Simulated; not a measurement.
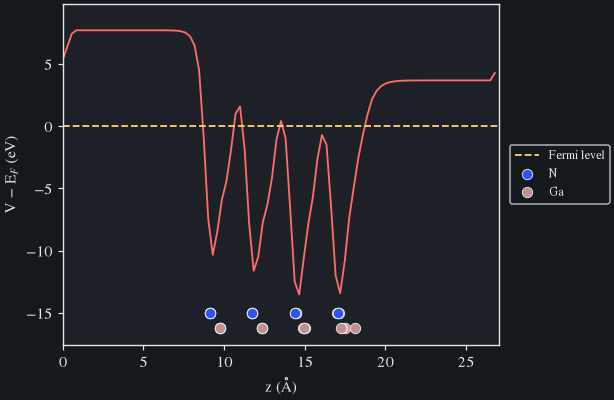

Plane-averaged electrostatic potential energy of an electron across the slab; circles at the bottom mark the heights of the atoms.

Structure: a (001) slab cut from GaN (P6_3mc), ended by Ga above and N below, 32 atoms in the cell, the slab at its places in the relaxed adsorbed structure.

Method: DFT PBE+D3(BJ), scalar-relativistic, plane waves, PAW, no spin polarisation, 3×3×1 k mesh, 420 eV cutoff.

What is the work function?

Answer. The work function is 3.68 eV at the right face and 7.70 eV at the left.

How thick are slab and vacuum?

Answer. The outermost atoms are 9.0 Å apart, which leaves 18.1 Å of vacuum in a cell 27.1 Å high.

The atoms aren't at rest in this cell (largest force 2.4 eV/Å), so the relaxed material can differ.

Cost: the PBE+D3(BJ) single point behind this (32 atoms in its input) took 26 s of wall time on 4 threads of AMD EPYC 9R14 (Zen 4), with a peak memory of 3.1 GiB. The host was shared, so the time is rough. The program was a development build.
